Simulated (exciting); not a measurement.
**Energy of LuSi2 along an even scaling of the cell**

System: LuSi2 (P6/mmm, 3 atoms in the cell).
Method: Kohn-Sham DFT of a periodic cell, PBEsol, all-electron LAPW+lo, shipped species files, no spin polarisation (exciting sodium).

The 7 runs differ only in the geometry, by an even scaling of the cell at fixed fractional positions. The structure derives from an entry of the Crystallography Open Database.

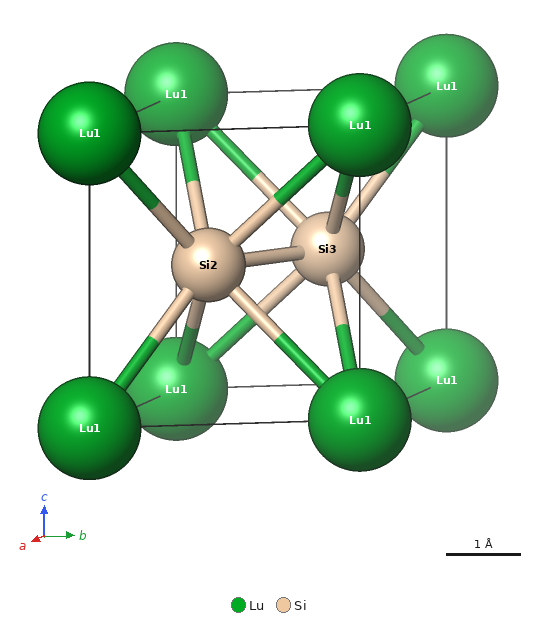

Figure 1. The structure of run 4 (ball-and-stick view of the cell of the calculation, seen slightly off an axis; atoms are numbered from 1 in the order of the input). An atom can appear more than once, as a periodic image.

**Input of run 4**
```
<input>
  <title>LuSi2</title>
  <structure speciespath="./" tshift="false">
    <crystal scale="1">
      <basevect>7.086472967347 0.000000000000 0.000000000000</basevect>
      <basevect>-3.543236483673 6.137065612970 0.000000000000</basevect>
      <basevect>0.000000000000 0.000000000000 7.653390804734</basevect>
    </crystal>
    <species speciesfile="Lu.xml" rmt="2.3">
      <atom coord="0.000000000000 0.000000000000 0.000000000000"/>
    </species>
    <species speciesfile="Si.xml" rmt="1.95">
      <atom coord="0.666666666700 0.333333333300 0.500000000000"/>
      <atom coord="0.333333333300 0.666666666700 0.500000000000"/>
    </species>
  </structure>
  <groundstate do="fromscratch" ngridk="8 8 7" rgkmax="7.6" gmaxvr="14" lmaxapw="10" lmaxmat="10" lmaxvr="8" xctype="GGA_PBE_SOL" stype="Fermi Dirac" swidth="0.00183747" nempty="12" ValenceRelativity="iora*" epsengy="1e-05" epspot="1e-05" maxscl="60" tforce="true" outputlevel="normal"/>
  <properties>
    <chargedensityplot>
      <plot3d>
        <box grid="19 19 21">
          <origin coord="0 0 0"/>
          <point coord="1 0 0"/>
          <point coord="0 1 0"/>
          <point coord="0 0 1"/>
        </box>
      </plot3d>
    </chargedensityplot>
    <elfplot>
      <plot3d>
        <box grid="19 19 21">
          <origin coord="0 0 0"/>
          <point coord="1 0 0"/>
          <point coord="0 1 0"/>
          <point coord="0 0 1"/>
        </box>
      </plot3d>
    </elfplot>
    <exccplot>
      <plot3d>
        <box grid="19 19 21">
          <origin coord="0 0 0"/>
          <point coord="1 0 0"/>
          <point coord="0 1 0"/>
          <point coord="0 0 1"/>
        </box>
      </plot3d>
    </exccplot>
  </properties>
</input>
```

Command:
```bash
OMP_NUM_THREADS=1 exciting_smp
```

Run 6 has the same physical settings and fractional positions; its lattice vectors (Å) are:
```
   3.799348    0.000000    0.000000
  -1.899674    3.290332    0.000000
   0.000000    0.000000    4.103296
```

**Results, with one run withheld**

```csv
run,volume per atom (Å³),"free energy per atom, from the lowest run given (meV)"
1,15.454,167.60
2,15.783,122.38
3,16.112,84.86
4,16.441,54.49
5,16.770,30.51
6,17.099,?
7,17.427,0.00
```

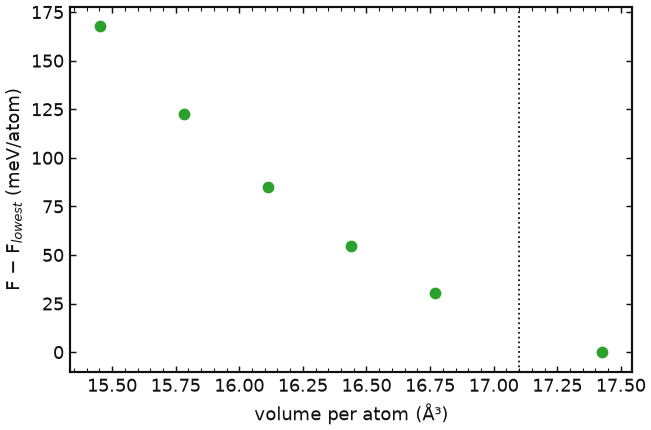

Figure 2. Free energy per atom of the runs given; the dotted line marks run 6.

What should run 6 give?

A cubic polynomial in V^(−2/3) (the Birch–Murnaghan form), fitted to the 6 runs given, misses them by at most 0.03 meV per atom. With x = V^(−2/3) − 0.15549 Å⁻², it reads F = 65.792 + 14210 x + 6.5261e+05 x² − 7.2637e+05 x³ (meV per atom). At run 6 it gives 12.52 meV per atom, and the run itself gives 12.56. The fit has no minimum inside this range.

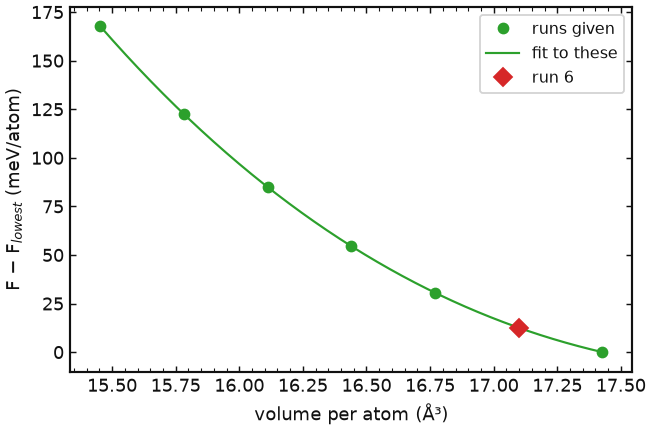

Figure 3. The fit and the withheld run.

**Some lines of the output (run 6)**
```
[...]
 DOS at Fermi energy (states/Ha/cell)       :        46.26587031
 Absolute change in total energy   (target) :  0.553153E-03  ( 0.100000E-04)
 Total energy                               :    -15155.74840825
 Fermi energy                               :         0.37689914
 DOS at Fermi energy (states/Ha/cell)       :        46.26587081
 Absolute change in total energy   (target) :  0.289325E-04  ( 0.100000E-04)
 Total energy                               :    -15155.74840723
 DOS at Fermi energy (states/Ha/cell)       :        46.26586214
 Absolute change in total energy   (target) :  0.101868E-05  ( 0.100000E-04)
 Total energy                               :    -15155.74840783
 DOS at Fermi energy (states/Ha/cell)       :        46.26586310
 Absolute change in total energy   (target) :  0.601651E-06  ( 0.100000E-04)
 Total energy                               :    -15155.74840766
 DOS at Fermi energy (states/Ha/cell)       :        46.26586322
```

Wall-clock times with 3 atoms in the input: PBEsol equation of state (6 runs), 1.9 to 2.2 min each; PBEsol single point, 2.6 min. They ran on one thread of Arm Neoverse V2. The times give a sense of scale, and aren't a controlled comparison. The hosts were shared with other jobs.
